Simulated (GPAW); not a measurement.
Consider Li2O (Fm-3m).

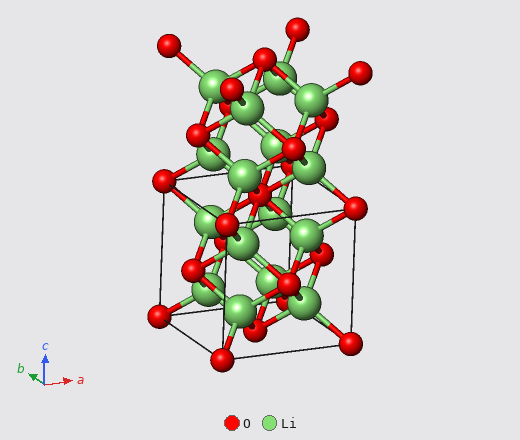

The structure (oxygen red, lithium green). 1×1×2 conventional cells are drawn. Some periodic images of atoms are drawn too.

```xyz
3
Lattice="0.0000 2.3050 2.3050 2.3050 0.0000 2.3050 2.3050 2.3050 0.0000" Properties=species:S:1:pos:R:3 pbc="T T T"
O     0.0000    0.0000    0.0000
Li    3.4575    3.4575    3.4575
Li    1.1525    1.1525    1.1525
```

Absorber: atom 1, with 8 Li at 2.00 Å (cubic, site symmetry m-3m). Method: GPAW, PBE, full core hole (charged cell), 18-atom cell with 5.6 Å between holes, 4×4×4 k points, dipole transitions, Gaussian full width 0.9 eV up to 4 eV, rising linearly to 3.5 eV at 25 eV.

What does the O K edge look like?

Main maxima up to 24 eV above the zero (height): 2.0 eV (2.36), 7.2 eV (3.52), 13.5 eV (0.45) and 21.1 eV (1.26). A K edge sees empty p states on the absorber. The total-energy difference plus the lowest empty eigenvalue puts the zero at 540.39 eV. One term is added: -8.91 eV, since the hole is spin-paired here and a spin-polarised one costs that much less in the free atom (computed apart). The photon energy is then 531.48 eV. The functional and the charged cell's background leave an error of a few eV in such absolute values.

The O K spectrum (energy from the lowest empty level; intensity scaled to a mean of 1 over the first 20 eV):

```csv
E (eV),intensity
-2.0,0.00
-0.5,0.00
1.0,0.71
2.5,2.06
4.0,0.20
5.5,1.12
7.0,3.43
8.5,1.64
10.0,0.38
11.5,0.20
13.0,0.43
14.5,0.39
16.0,0.51
17.5,0.94
19.0,0.93
20.5,1.20
22.0,1.08
23.5,0.56
25.0,0.41
26.5,0.45
28.0,0.52
29.5,0.57
```

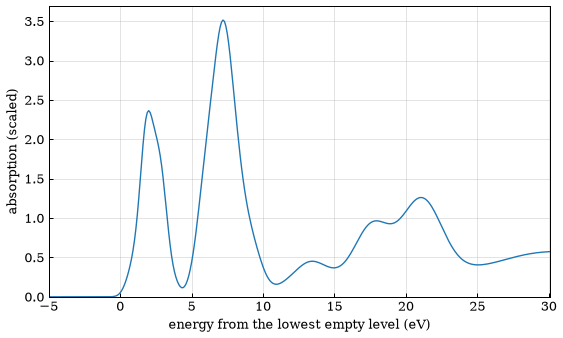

The O K edge.

The holes are only 5.6 Å apart, so the shape is probably not converged with cell size; no larger cell was run here. The mesh is coarse (0.34 Å⁻¹ between points), so small maxima may be mesh ripples. Lifetime broadening is put in by hand, and intensities beyond about 20 eV depend on it and on the partial waves; weight that the partial waves miss at high energy is lost. The structure is a published determination, not relaxed.

Run times and hardware (GPAW, PBE, Li2O, cutoff 500 eV), all on 2 MPI ranks of Arm Neoverse V2, shared host:

| run | atoms | k-mesh | spectrum's k-mesh | empty bands | core hole | wall time |
| --- | --- | --- | --- | --- | --- | --- |
| SCF | 3 | 9×9×9 | – | – | – | 4 s |
| core-level spectrum | 18 | 3×3×3 | 4×4×4 | 90 | FCH | 2 min |

[Banner, clock and machine lines of the logs are left out without a mark of their own.]

[Logs are printed without paths, hosts, clocks, repeated set-up lines and the standing remarks that a program may print on its own settings, such as how far it seeks lower states.]

[Hosts, paths, dates, database ids (printed as entryN), source tags and the programs' standing remarks are cut or masked in the printed files.]

[Lists of maxima count a maximum above −3 eV only where it reaches 4 % of the highest in the window and stands out from its surroundings by 2 % of it (1.5 % where it reaches 55 %); shoulders and weaker maxima are passed over, and of the rest the first, up to two pre-edge ones and the few strongest are named.]
